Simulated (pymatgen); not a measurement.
# Fe₃B seen with X-rays and with neutrons

Fe₃B in the orthorhombic space group Pnma, a = 5.406 Å, b = 6.661 Å and c = 4.364 Å (computed by DFT). The two patterns below are simulations from the same structure, for Co Kα₁ radiation (1.7890 Å) and neutrons of 1.594 Å (without magnetic scattering). The axis d doesn’t depend on the wavelength, so lines of the same planes stand at the same place.

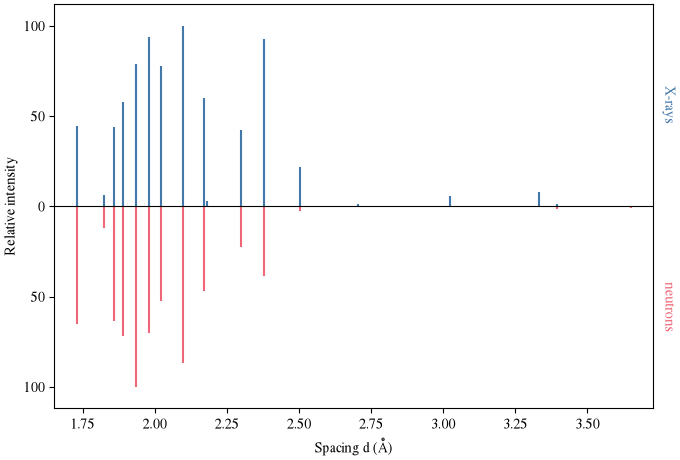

In the range that both cover, (220) (d = 2.099 Å) is the strongest line with X-rays and (112) (d = 1.936 Å) with neutrons. (121) goes from 93 % with X-rays to 38 % with neutrons. X-rays scatter from electrons, so Fe with 26 of them outweighs B with 5, and the atoms' scattering falls off towards small d. Neutrons scatter from nuclei, without such a fall-off, and with scattering lengths that have nothing to do with the number of electrons: 9.4 fm for Fe and 5.3 fm for B. The X-ray pattern was computed with the atoms at rest, the neutron pattern with B factors of 1.3 to 2.6 Å². Both patterns are scaled to their strongest line in the range shown; lines under about 0.5 % are missing. The structure is taken as given: this run doesn't tell whether it is the form that the compound takes at room conditions.

Run times and hardware (pymatgen, Fe3B), all on 1 thread of Arm Neoverse V1, shared host:

| run | wall time |
| --- | --- |
| X-ray powder pattern | 1.5 s |
| neutron powder pattern | 1.5 s |
